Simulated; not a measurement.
# BGaH7NSi: a spread of methods and bases

Aim: run BGaH7NSi under a spread of inputs, and see what each costs and gives.

Method: the settings change from run to run; program: unnamed code, Gaussian basis.

**1. The molecule**

The structure was relaxed beforehand with PBE0-D4 in a triple-zeta def2 set.

SMILES `[NH2][GaH][BH][SiH3]`, 11 atoms, charge 0, spin multiplicity 1.

Atoms are counted from 1 here; the program's logs count them from 0.

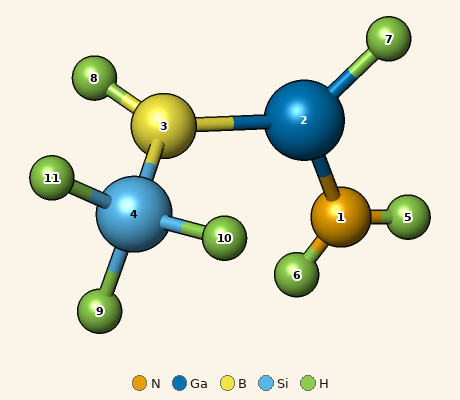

The structure; colours as in the key; atoms are numbered from 1 in the order of the file.

Coordinates:

```xyz
11

N    -0.8960    2.2887    0.4994
Ga    0.5839    1.2396    0.6400
B     0.4065   -0.8257    0.6805
Si    0.1799   -1.9387   -0.9693
H    -0.8609    3.2938    0.4843
H    -1.8415    1.9482    0.4707
H     1.9302    2.0486    0.6789
H     0.3830   -1.4003    1.7328
H    -1.3070   -1.9918   -1.1398
H     0.7432   -1.3237   -2.2028
H     0.6786   -3.3389   -0.8746
```

**2. PBE-QIDH/STO-3G**

Set apart from the defaults: unrestricted orbitals, a grid of angular degree 47.

in.yaml

```yaml
crystal:
  periodic: [false, false, false]
  atoms:
    - {symbol: N, position_ang: [-0.896001, 2.288741, 0.499445]}
    - {symbol: Ga, position_ang: [0.583858, 1.239590, 0.639971]}
    - {symbol: B, position_ang: [0.406502, -0.825679, 0.680474]}
    - {symbol: Si, position_ang: [0.179854, -1.938714, -0.969333]}
    - {symbol: H, position_ang: [-0.860910, 3.293829, 0.484292]}
    - {symbol: H, position_ang: [-1.841470, 1.948184, 0.470659]}
    - {symbol: H, position_ang: [1.930242, 2.048634, 0.678875]}
    - {symbol: H, position_ang: [0.383019, -1.400251, 1.732777]}
    - {symbol: H, position_ang: [-1.306971, -1.991766, -1.139780]}
    - {symbol: H, position_ang: [0.743239, -1.323702, -2.202801]}
    - {symbol: H, position_ang: [0.678639, -3.338876, -0.874569]}
basis:
  gaussian: {orbitals: STO-3G, final_grid: {core_spheres: 20, valence_spheres: 16, degree: 47}}
magnetization: {spin_polarized: true, initial_magnetization: 0}
hamiltonian: {xc: {name: PBE-QIDH}}
output: {forces: true}
```

The run is started by

```sh
> dft run in.yaml --threads 4 --pin off --events-out ev --progress --plain --max-ram 10444MiB
```

Log, shortened:

```text
Functional definition: PBE-QIDH
  name "PBE-QIDH"
  cite "Brémond, Sancho-García, Pérez-Jiménez & Adamo, J. Chem. Phys. 141, 031101 (2014) doi:10.1063/1.4890314"
  cite "Perdew, Burke & Ernzerhof, Phys. Rev. Lett. 77, 3865 (1996) doi:10.1103/PhysRevLett.77.3865"
[...]
504 factors; integrals over basis functions are off by at most 2.0e-4 eV
[...]
mean field -61774.95081857 eV, -2270.1875700167 hartree, gradient 1.8e-6 eV, S^2 0.861104; 9 other end points of the search recorded, 0 dependent functions left out
16 core orbitals not correlated: weight in the atoms' cores, before any rotation towards them, 0.999 or more for the frozen orbitals, at most 0.000 for the correlated occupied ones
reference -61774.95082796 eV, -2270.1875703621 hartree; 16, 16 occupied and 12, 12 virtual orbitals, 504 factors
second order -5.14546064 eV of doubles, -0.00000000 eV of singles
[...]
Total energy: -61776.66598151 eV, -2270.2506010923 hartree
Atom 0 at    -0.896001     2.288741     0.499445 Å, force     4.975351    -2.758425    -0.434939 eV/Å
Atom 1 at     0.583858     1.239590     0.639971 Å, force    -2.108691     0.267172     0.418138 eV/Å
Atom 2 at     0.406502    -0.825679     0.680474 Å, force     0.021187     1.140008    -0.372699 eV/Å
Atom 3 at     0.179854    -1.938714    -0.969333 Å, force    -1.330195     0.053113    -0.240871 eV/Å
Atom 4 at    -0.860910     3.293829     0.484292 Å, force    -0.062548     1.213725    -0.242966 eV/Å
Atom 5 at    -1.841470     1.948184     0.470659 Å, force    -1.048450    -0.466597     0.196434 eV/Å
Atom 6 at     1.930242     2.048634     0.678875 Å, force    -1.956840    -0.501209     0.477910 eV/Å
Atom 7 at     0.383019    -1.400251     1.732777 Å, force     0.954623     0.504288    -0.779755 eV/Å
Atom 8 at    -1.306971    -1.991766    -1.139780 Å, force     1.407577    -0.188031    -0.175572 eV/Å
Atom 9 at     0.743239    -1.323702    -2.202801 Å, force    -0.463122    -0.575991     1.145592 eV/Å
Atom 10 at     0.678639    -3.338876    -0.874569 Å, force    -0.388892     1.311946     0.008729 eV/Å
Dipole moment:    -0.153444     0.376299    -0.042872 e Å
```

Run time: 17 s. Hardware: 4 threads of Arm Neoverse V1, shared host.

Largest force 5.705 eV/Å, dipole 1.96 D, ⟨S²⟩ 0.861. The spin excess of 0.86 shows a contaminated determinant.

**3. B3LYP/cc-pVTZ**

Options: charge -1, multiplicity 2, atoms shaken by 0.03 Å, a grid of angular degree 11.

in.yaml

```yaml
crystal:
  periodic: [false, false, false]
  atoms:
    - {symbol: N, position_ang: [-0.878843, 2.291623, 0.455644]}
    - {symbol: Ga, position_ang: [0.633071, 1.253958, 0.635285]}
    - {symbol: B, position_ang: [0.416367, -0.821690, 0.742809]}
    - {symbol: Si, position_ang: [0.162137, -1.937760, -0.951420]}
    - {symbol: H, position_ang: [-0.843240, 3.287653, 0.434182]}
    - {symbol: H, position_ang: [-1.832304, 1.955494, 0.449162]}
    - {symbol: H, position_ang: [1.947946, 1.988822, 0.695723]}
    - {symbol: H, position_ang: [0.353393, -1.379331, 1.743216]}
    - {symbol: H, position_ang: [-1.294844, -2.008609, -1.150186]}
    - {symbol: H, position_ang: [0.762470, -1.334700, -2.223249]}
    - {symbol: H, position_ang: [0.682067, -3.314597, -0.840298]}
basis:
  gaussian: {orbitals: cc-pVTZ, final_grid: {core_spheres: 5, valence_spheres: 4, degree: 11}}
total_charge: -1
magnetization: {spin_polarized: true, initial_magnetization: 1}
hamiltonian: {xc: {name: B3LYP}}
```

The command is unchanged.

Log, shortened:

```text
Functional definition: B3LYP
  name "B3LYP"
  cite "Stephens, Devlin, Chabalowski & Frisch, J. Phys. Chem. 98, 11623 (1994) doi:10.1021/j100096a001"
  cite "Becke, Phys. Rev. A 38, 3098 (1988) doi:10.1103/PhysRevA.38.3098"
  cite "Lee, Yang & Parr, Phys. Rev. B 37, 785 (1988) doi:10.1103/PhysRevB.37.785"
  cite "Vosko, Wilk & Nusair, Can. J. Phys. 58, 1200 (1980) doi:10.1139/p80-159"
[...]
1483 factors; their error is unknown
[...]
mean field -62540.31492585 eV, -2298.3141821771 hartree, gradient 3.8e-5 eV, S^2 0.753465; 0 other end points of the search recorded, 0 dependent functions left out
reference -62540.31531092 eV, -2298.3141963279 hartree; 33, 32 occupied and 202, 203 virtual orbitals, 1483 factors
Total energy: -62540.31531092 eV, -2298.3141963279 hartree
```

Wall time 4.8 s (4 threads of Arm Neoverse V1, shared host); peak memory 0.82 GiB.

⟨S²⟩ 0.753.

**4. B3LYP5/cc-pVTZ-DK**

in.yaml

```yaml
crystal:
  periodic: [false, false, false]
  atoms:
    - {symbol: N, position_ang: [-0.896001, 2.288741, 0.499445]}
    - {symbol: Ga, position_ang: [0.583858, 1.239590, 0.639971]}
    - {symbol: B, position_ang: [0.406502, -0.825679, 0.680474]}
    - {symbol: Si, position_ang: [0.179854, -1.938714, -0.969333]}
    - {symbol: H, position_ang: [-0.860910, 3.293829, 0.484292]}
    - {symbol: H, position_ang: [-1.841470, 1.948184, 0.470659]}
    - {symbol: H, position_ang: [1.930242, 2.048634, 0.678875]}
    - {symbol: H, position_ang: [0.383019, -1.400251, 1.732777]}
    - {symbol: H, position_ang: [-1.306971, -1.991766, -1.139780]}
    - {symbol: H, position_ang: [0.743239, -1.323702, -2.202801]}
    - {symbol: H, position_ang: [0.678639, -3.338876, -0.874569]}
basis:
  gaussian: {orbitals: cc-pVTZ-DK}
hamiltonian: {xc: {name: B3LYP5}}
output: {forces: true}
```

Same command.

Log, shortened:

```text
Functional definition: B3LYP5
  name "B3LYP5"
  cite "Stephens, Devlin, Chabalowski & Frisch, J. Phys. Chem. 98, 11623 (1994) doi:10.1021/j100096a001"
  cite "Becke, Phys. Rev. A 38, 3098 (1988) doi:10.1103/PhysRevA.38.3098"
  cite "Lee, Yang & Parr, Phys. Rev. B 37, 785 (1988) doi:10.1103/PhysRevB.37.785"
  cite "Vosko, Wilk & Nusair, Can. J. Phys. 58, 1200 (1980) doi:10.1139/p80-159"
[...]
1505 factors; their error is unknown
[...]
mean field -63067.15710518 eV, -2317.6752751609 hartree, gradient 3.7e-5 eV, S^2 0.000000; 0 other end points of the search recorded, 0 dependent functions left out
[...]
reference -63067.15741408 eV, -2317.6752865128 hartree; 32, 32 occupied and 203, 203 virtual orbitals, 1505 factors
Total energy: -63067.15741408 eV, -2317.6752865128 hartree
Relativity: scalar
Atom 0 at    -0.896001     2.288741     0.499445 Å, force    -0.004138     0.047811    -0.006833 eV/Å
Atom 1 at     0.583858     1.239590     0.639971 Å, force     0.168961    -0.055397     0.046045 eV/Å
Atom 2 at     0.406502    -0.825679     0.680474 Å, force     0.015636    -0.008908     0.178324 eV/Å
Atom 3 at     0.179854    -1.938714    -0.969333 Å, force    -0.026612    -0.064118    -0.103100 eV/Å
Atom 4 at    -0.860910     3.293829     0.484292 Å, force    -0.015678     0.040300    -0.000097 eV/Å
Atom 5 at    -1.841470     1.948184     0.470659 Å, force    -0.038095    -0.001414    -0.001003 eV/Å
Atom 6 at     1.930242     2.048634     0.678875 Å, force    -0.115047    -0.039256    -0.007687 eV/Å
Atom 7 at     0.383019    -1.400251     1.732777 Å, force     0.009405     0.092043    -0.112849 eV/Å
Atom 8 at    -1.306971    -1.991766    -1.139780 Å, force     0.028518    -0.015396    -0.011147 eV/Å
Atom 9 at     0.743239    -1.323702    -2.202801 Å, force    -0.012574    -0.026262     0.024727 eV/Å
Atom 10 at     0.678639    -3.338876    -0.874569 Å, force    -0.010374     0.030597    -0.006379 eV/Å
Dipole moment:    -0.155029     0.057990     0.084535 e Å
```

It took 5 s on 4 threads of Arm Neoverse V1, shared host; peak memory 0.69 GiB.

Largest force 0.184 eV/Å, dipole 0.89 D.

**5. PBE0/def2-mTZVP**

This run has relativity set to none.

Edit in.yaml of step 4 so:

```diff
@@ -15,4 +15,4 @@
 basis:
-  gaussian: {orbitals: cc-pVTZ-DK}
-hamiltonian: {xc: {name: B3LYP5}}
+  gaussian: {orbitals: def2-mTZVP}
+hamiltonian: {xc: {name: PBE0}, pseudopotentials: {relativity: none}}
 output: {forces: true}
```

Launched as before.

Log, shortened:

```text
Functional definition: PBE0
  name "PBE0"
  cite "Adamo & Barone, J. Chem. Phys. 110, 6158 (1999) doi:10.1063/1.478522"
  cite "Perdew, Burke & Ernzerhof, Phys. Rev. Lett. 77, 3865 (1996) doi:10.1103/PhysRevLett.77.3865"
  parent pbe
[...]
1095 factors; integrals over basis functions are off by at most 1.2e-3 eV
[...]
mean field -62522.49394418 eV, -2297.6592731803 hartree, gradient 5.9e-5 eV, S^2 0.000000; 0 other end points of the search recorded, 0 dependent functions left out
[...]
reference -62522.49398271 eV, -2297.6592745960 hartree; 32, 32 occupied and 85, 85 virtual orbitals, 1095 factors
Total energy: -62522.49398271 eV, -2297.6592745960 hartree
Atom 0 at    -0.896001     2.288741     0.499445 Å, force     0.055795    -0.033950    -0.000097 eV/Å
Atom 1 at     0.583858     1.239590     0.639971 Å, force     0.045555    -0.017261     0.017266 eV/Å
Atom 2 at     0.406502    -0.825679     0.680474 Å, force     0.000348    -0.052354     0.068410 eV/Å
Atom 3 at     0.179854    -1.938714    -0.969333 Å, force     0.006841    -0.001850     0.001311 eV/Å
Atom 4 at    -0.860910     3.293829     0.484292 Å, force    -0.014445     0.125919    -0.002917 eV/Å
Atom 5 at    -1.841470     1.948184     0.470659 Å, force    -0.127335    -0.020944    -0.004570 eV/Å
Atom 6 at     1.930242     2.048634     0.678875 Å, force     0.047606     0.034946     0.000320 eV/Å
Atom 7 at     0.383019    -1.400251     1.732777 Å, force     0.003125     0.011349    -0.026023 eV/Å
Atom 8 at    -1.306971    -1.991766    -1.139780 Å, force    -0.029784    -0.015303    -0.017262 eV/Å
Atom 9 at     0.743239    -1.323702    -2.202801 Å, force     0.006726     0.000105    -0.029811 eV/Å
Atom 10 at     0.678639    -3.338876    -0.874569 Å, force     0.005567    -0.030656    -0.006626 eV/Å
Dipole moment:    -0.158939     0.069113     0.090005 e Å
```

Run time: 1.9 s. Hardware: 4 threads of Arm Neoverse V1, shared host.

Largest force 0.129 eV/Å, dipole 0.94 D.

**6. revPBE0/pcseg-2**

Set apart from the defaults: density fitting with def2-universal-jkfit, D3(BJ) with three-body dispersion, the search for lower states set to off.

Edit in.yaml of step 5 so:

```diff
@@ -15,4 +15,5 @@
 basis:
-  gaussian: {orbitals: def2-mTZVP}
-hamiltonian: {xc: {name: PBE0}, pseudopotentials: {relativity: none}}
+  gaussian: {orbitals: pcseg-2, fitting: {mean_field: def2-universal-jkfit}}
+hamiltonian: {xc: {name: revPBE0}, dispersion: d3bjatm}
+scf: {lower_state_search: off}
 output: {forces: true}
```

Launched as before.

Log, shortened:

```text
Functional definition: revPBE0
  name "revPBE0"
  cite "Zhang & Yang, Phys. Rev. Lett. 80, 890 (1998) doi:10.1103/PhysRevLett.80.890"
  cite "Adamo & Barone, J. Chem. Phys. 110, 6158 (1999) doi:10.1063/1.478522"
  cite "Perdew, Burke & Ernzerhof, Phys. Rev. Lett. 77, 3865 (1996) doi:10.1103/PhysRevLett.77.3865"
[...]
672 factors; integrals over basis functions are off by at most 1.3e0 eV
[...]
mean field -62531.17779808 eV, -2297.9783989249 hartree, gradient 8.9e-6 eV, S^2 0.000000; 0 other end points of the search recorded, 0 dependent functions left out
[...]
reference -62531.17786200 eV, -2297.9784012739 hartree; 32, 32 occupied and 203, 203 virtual orbitals, 672 factors
Total energy: -62531.60362318 eV, -2297.9940477087 hartree
Atom 0 at    -0.896001     2.288741     0.499445 Å, force    -0.094602     0.071050    -0.009021 eV/Å
[...]
Atom 2 at     0.406502    -0.825679     0.680474 Å, force     0.008514    -0.026749     0.074831 eV/Å
Atom 3 at     0.179854    -1.938714    -0.969333 Å, force    -0.016064    -0.039392    -0.072692 eV/Å
Atom 4 at    -0.860910     3.293829     0.484292 Å, force    -0.023180    -0.028451     0.000235 eV/Å
Atom 5 at    -1.841470     1.948184     0.470659 Å, force     0.025407     0.025024    -0.000778 eV/Å
Atom 6 at     1.930242     2.048634     0.678875 Å, force    -0.013224    -0.009241    -0.002021 eV/Å
Atom 7 at     0.383019    -1.400251     1.732777 Å, force    -0.001417     0.004849     0.000302 eV/Å
Atom 8 at    -1.306971    -1.991766    -1.139780 Å, force    -0.009605    -0.000570     0.001652 eV/Å
Atom 9 at     0.743239    -1.323702    -2.202801 Å, force     0.007114     0.004123    -0.003827 eV/Å
Atom 10 at     0.678639    -3.338876    -0.874569 Å, force     0.005858    -0.006469     0.002718 eV/Å
Dipole moment:    -0.133093     0.050282     0.090493 e Å
Checks for a lower state left out: stability, starts, cluster_reference, orbital_swaps, neighbouring_geometries, increment
```

It took 2 s on 4 threads of Arm Neoverse V1, shared host.

Largest force 0.119 eV/Å, dipole 0.81 D.

(Continued in part 2 of 2.)
